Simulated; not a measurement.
# AlH3 (triplet): trial inputs and their diagnosis at distance Al1–H2 = 2.991 Å

3 inputs are run for AlH3 (triplet) as typed; the log has to tell whether the result can be used and what must change.

Program: an electronic-structure code, Gaussian basis. Level of theory: the settings change from run to run. These are calculated values, not measurements.

16 further runs of the same task are left out: 12 that didn't finish, 4 set aside as unsound or not needed.

**1. The geometry**

The geometry derives from a PBE0/def2-TZVP stationary point (not a proven minimum). One bond is set to the value named and the two fragments are kept rigid.

4 atoms, charge 0, spin multiplicity 3.

Atoms are counted from 1 here; the program's logs count them from 0.

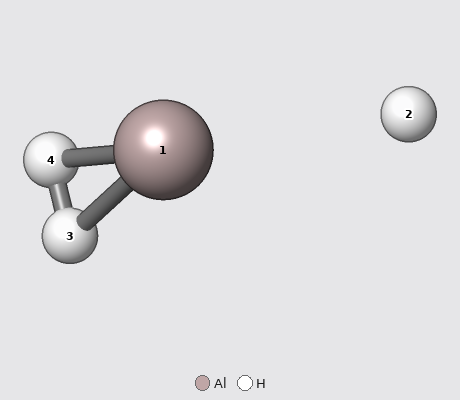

The structure; aluminium light grey, hydrogen white; atoms are numbered from 1 in the order of the file.

**2. Attempt 1**

Contents of in.yaml:

```yaml
crystal:
  periodic: [false, false, false]
  atoms:
    - {symbol: Al, position_ang: [0.000000, 0.117262, -0.076135]}
    - {symbol: H, position_ang: [0.000000, -2.605146, -1.314915]}
    - {symbol: H, position_ang: [0.420650, -0.266924, 1.676489]}
    - {symbol: H, position_ang: [-0.420650, -0.266924, 1.676489]}
basis:
  gaussian: {orbitals: cc-pVDZ, fitting: {mean_field: def2-universal-jkfit}}
magnetization: {spin_polarized: false, initial_magnetization: 2}
correlation: {method: fic_mrcisd_q_relaxed, electrons: outside_noble_gas, active_space: {window: {electrons: 4, orbitals: 3}, states: [{multiplicity: 3, weights: [1, 1, 0.5, 0.5]}]}}
```

Command:

```bash
$ dft run in.yaml --threads 1 --pin off --events-out ev --progress --plain --max-ram 2393MiB
```

Log:

```text
Functional definition: HF
  name "HF"
  cite "Fock, Z. Phys. 61, 126 (1930) doi:10.1007/BF01340294"
  parent pbe
  exchange = exact_x
  correlation = 0
182 factors; integrals over basis functions are off by at most 6.1e-1 eV
mean field evaluation 1: about -6624.0734 eV, gradient 7.5e0 eV
mean field evaluation 2: about -6624.9714 eV, gradient 3.3e0 eV
mean field evaluation 4: about -6625.1615 eV, gradient 2.5e-1 eV
mean field evaluation 8: about -6618.5578 eV, gradient 4.0e0 eV
mean field evaluation 16: about -6618.3404 eV, gradient 2.1e1 eV
mean field evaluation 32: about -6625.1430 eV, gradient 9.5e-1 eV
mean field evaluation 64: about -6618.9831 eV, gradient 5.4e0 eV
mean field -6625.16273534 eV, -243.4702398273 hartree, gradient 8.5e-7 eV, S^2 2.000000; 9 other end points of the search recorded, 0 dependent functions left out
reference -6625.16273534 eV, -243.4702398273 hartree; 9, 7 occupied and 24, 26 virtual orbitals, 182 factors
Error: 4 states are sought, and the space of determinants holds 3 states of this symmetry and spin
```

It took 0.36 s on 1 thread of Arm Neoverse V1, shared host.

Diagnosis: The run stopped with an error. It says: «4 states are sought, and the space of determinants holds 3 states of this symmetry and spin». Cure: ask for fewer states or enlarge the space.

**3. Attempt 2**

Contents of in.yaml:

```yaml
crystal:
  periodic: [false, false, false]
  atoms:
    - {symbol: Al, position_ang: [0.000000, 0.117262, -0.076135]}
    - {symbol: H, position_ang: [0.000000, -2.605146, -1.314915]}
    - {symbol: H, position_ang: [0.420650, -0.266924, 1.676489]}
    - {symbol: H, position_ang: [-0.420650, -0.266924, 1.676489]}
basis:
  gaussian: {orbitals: def2-SVPD}
magnetization: {spin_polarized: true, initial_magnetization: 3}
correlation: {method: ccsd, electrons: valence}
scf: {lower_state_search: full}
```

Same command.

Log:

```text
Error: a molecule whose nuclei and cores have a total charge of 16 cannot have a net charge of 0 together with 3 unpaired electrons
```

Run time: 0.03 s. Hardware: 1 thread of Arm Neoverse V1, shared host.

Diagnosis: The run was refused. The number of unpaired electrons doesn't fit the electron count. Cure: make charge and initial_magnetization agree.

**4. Attempt 3**

Contents of in.yaml:

```yaml
crystal:
  periodic: [false, false, false]
  atoms:
    - {symbol: Al, position_ang: [0.000000, 0.117262, -0.076135]}
    - {symbol: H, position_ang: [0.000000, -2.605146, -1.314915]}
    - {symbol: H, position_ang: [0.420650, -0.266924, 1.676489]}
    - {symbol: H, position_ang: [-0.420650, -0.266924, 1.676489]}
basis:
  gaussian: {orbitals: "6-31G*"}
magnetization: {spin_polarized: false, initial_magnetization: 2}
correlation: {method: CCSDT(Q), electrons: valence}
```

Same command.

Log:

```text
Error: YAML parse error: error: line 11 column 23: unknown variant `CCSDT(Q)`, expected one of mp2, rpa, ccsd, ccsd_t, bccd, bccd_t, ccsdt, ccsdt_q, ccsdt_q_b, ccsdtq, fci, sc_nevpt2, fic_nevpt4_sd, fic_mrcisd_q, fic_mrcisd_q_relaxed
  --> <input>:11:23
   |
 9 |   gaussian: {orbitals: "6-31G*"}
10 | magnetization: {spin_polarized: false, initial_magnetization: 2}
11 | correlation: {method: CCSDT(Q), electrons: valence}
   |                       ^ unknown variant `CCSDT(Q)`, expected one of mp2, rpa, ccsd, ccsd_t, bccd, bccd_t, ccsdt, ccsdt_q, ccsdt_q_b, ccsdtq, fci, sc_nevpt2, fic_nevpt4_sd, fic_mrcisd_q, fic_mrcisd_q_relaxed
```

It took 0.03 s on 1 thread of Arm Neoverse V1, shared host.

Diagnosis: The run was refused. The method's name isn't one that the program knows. Fix: name one from the list in the message.

**5. How the runs ended**

```csv
attempt,level,ended,cause,time
1,"MRCISD+Q(relaxed)(4,3)/cc-pVDZ",stopped by an error,"4 states are sought, and the space of determinants holds 3 states of this symmetry and spin",0.36 s
2,CCSD on UHF/def2-SVPD,refused,the number of unpaired electrons doesn't fit the electron count,0.03 s
3,'CCSDT(Q)'/6-31G*,refused,the method's name isn't one that the program knows,0.03 s
```

1 stopped by an error, 2 refused.
